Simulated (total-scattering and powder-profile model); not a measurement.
# Reading crystallite size from peak widths: CaNi₂Ge₂

CaNi₂Ge₂, tetragonal, space group I4/mmm (No. 139), with a = 4.053 Å and c = 9.977 Å (computed by DFT). The lines were simulated for neutrons of 1.594 Å with everything equal but the crystallites: large ones, ones of 50 nm and 12 nm, and ones with a microstrain of 0.4 %. The left panel shows the shape that the simulation gives one line, without its neighbours; the right one shows the widths of all lines.

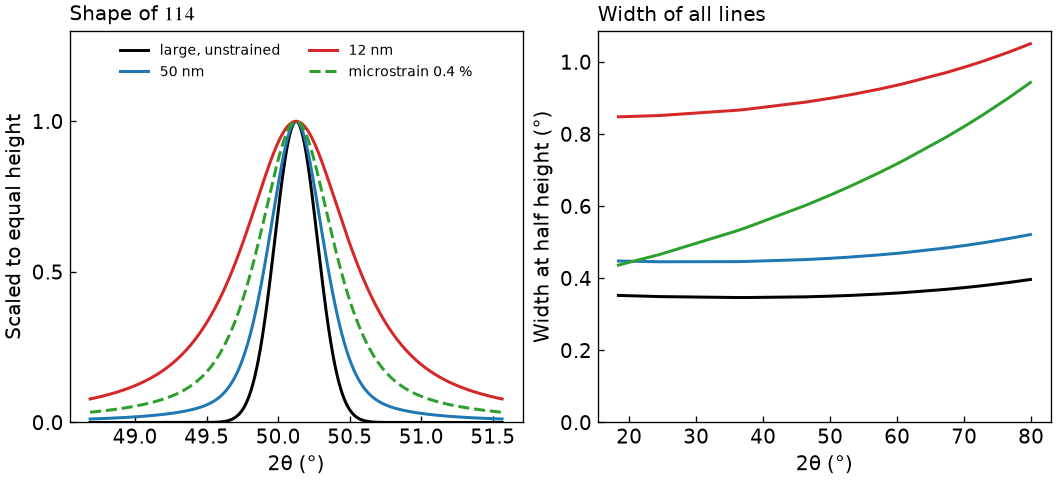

(114) at 50.1° is 0.351° wide for large, unstrained crystallites, which is the instrument's share, and 0.900° for crystallites of 12 nm. Scherrer's formula D = 0.9λ/(β cos θ), with the difference of 0.549° as β, gives 16.5 nm against the 12 nm put in; the two widths don't simply add, since the instrument's part is Gaussian and that of the size Lorentzian. Microstrain, a spread of the lattice constants, broadens lines by 4ε tan θ and so acts most at high angles (0.437° to 0.943° wide over this range at 0.4 %), while the size broadens them by 1/cos θ, nearly evenly at low angles. That difference tells the two apart. Whether CaNi₂Ge₂ takes this structure at room conditions isn't tested here.
